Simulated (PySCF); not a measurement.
# H2Se (hydrogen selenide): PBE0/SBKJC (core potential)

What is the energy change on altering one bond length of H2Se (hydrogen selenide) at PBE0/SBKJC (core potential)? The job is set up through a Python script.

The calculation is run with PySCF 2.14.0.

9 further runs of the same task are left out: 9 set aside as unsound or not needed.

**What was measured.**

From NIST CCCBDB, for the gas: dipole moment 0.63 D.

How close the calculation comes is told below.

**1. The molecule**

The species is H2Se (3 atoms), meant as a singlet with charge 0. SMILES: `[SeH2]`. Geometry: relaxed at PBE0-D4/def2-TZVP.

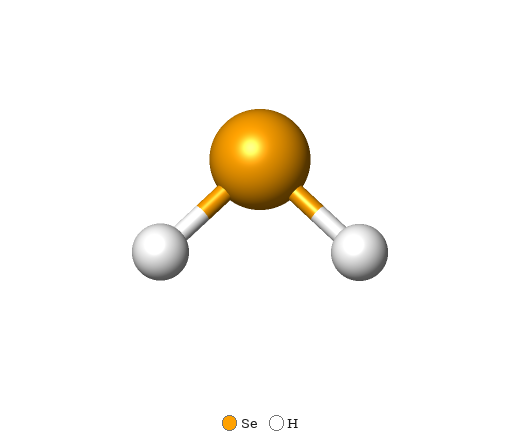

Viewed from a chosen angle; selenium orange, hydrogen white.

**2. A single-point energy at PBE0/SBKJC (core potential)**

The input, input.py:

```python
from pyscf import gto, dft

mol = gto.M(
    atom='''
Se     1.059494    -0.519108     0.529482
H      0.085850     2.063354     0.271894
H     -1.145344    -1.544265    -0.801357
''',
    max_memory=1860,
    unit='bohr',
    basis='sbkjc',
    ecp={'Se': 'sbkjc'},
    verbose=3,
)

mf = dft.RKS(mol, xc='pbe0')
mf.conv_tol = 1e-10
mf.grids.level = 5
mf.kernel()
if not mf.converged:
    mf = mf.newton().run(mf.mo_coeff, mf.mo_occ)

e_tot = mf.e_tot
print('E(%s) = %.9f' % ('PBE0', e_tot))
```

Started as:

```bash
$ OMP_NUM_THREADS=1 python input.py
```

The log of the run:

```text
converged SCF energy = -10.514815624372
E(PBE0) = -10.514815624
```

Wall time 0.72 s (1 thread of AMD EPYC 9R45 (Zen 5), shared host); peak memory 0.15 GiB.

**3. The distorted shape, same level**

The input, run.py:

```python
from pyscf import gto, dft

mol = gto.M(
    atom='''
Se     2.161862    -0.006554     1.194872
H      1.188218     2.575908     0.937283
H     -1.145344    -1.544265    -0.801357
''',
    basis='sbkjc',
    charge=0,
    max_memory=1860,
    ecp={'Se': 'sbkjc'},
    verbose=3,
    unit='bohr',
)

myscf = dft.RKS(mol)
myscf.xc = 'pbe0'
myscf.grids.level = 5
myscf.conv_tol = 1e-10
myscf.kernel()
if not myscf.converged:
    myscf = myscf.newton().run(myscf.mo_coeff, myscf.mo_occ)

e_final = myscf.e_tot
print(f'total energy: {e_final:.8f} hartree')
```

Started as:

```bash
$ OMP_NUM_THREADS=1 python run.py
```

The log of the run:

```text
converged SCF energy = -10.4458341864557
total energy: -10.44583419 hartree
```

Run time: 0.9 s. Hardware: 1 thread of AMD EPYC 9R45 (Zen 5), shared host; peak memory 0.15 GiB.

**4. Results**

At PBE0/SBKJC (core potential):

| quantity | value |
| --- | --- |
| first shape: total energy | -10.51482 Eh |
| first shape: dipole moment | 1.82 D |
| first shape: HOMO energy | -7.09 eV |
| first shape: LUMO energy | 0.56 eV |
| first shape: HOMO–LUMO gap | 7.65 eV |
| distorted shape: total energy | -10.44583 Eh |
| distorted shape: dipole moment | 1.40 D |
| distorted shape: HOMO energy | -7.11 eV |
| distorted shape: LUMO energy | -3.23 eV |
| distorted shape: HOMO–LUMO gap | 3.88 eV |
| energy change with the Se1–H3 bond stretched from 1.467 to 2.200 Å | 1.877 eV |

What this shows: One bond (distorted shape) is far stretched, which a spin-restricted single reference describes badly; a broken-symmetry solution may lie lower. With the Se1–H3 bond stretched from 1.467 to 2.200 Å the energy rises by 1.88 eV (181 kJ/mol). The first shape isn't relaxed at this level, so the change isn't measured from a minimum. A restricted reference can't describe the breaking bond well at this length. The measured dipole moment is 0.63 D (NIST CCCBDB); the computed value is 1.19 D (188 %) too high.
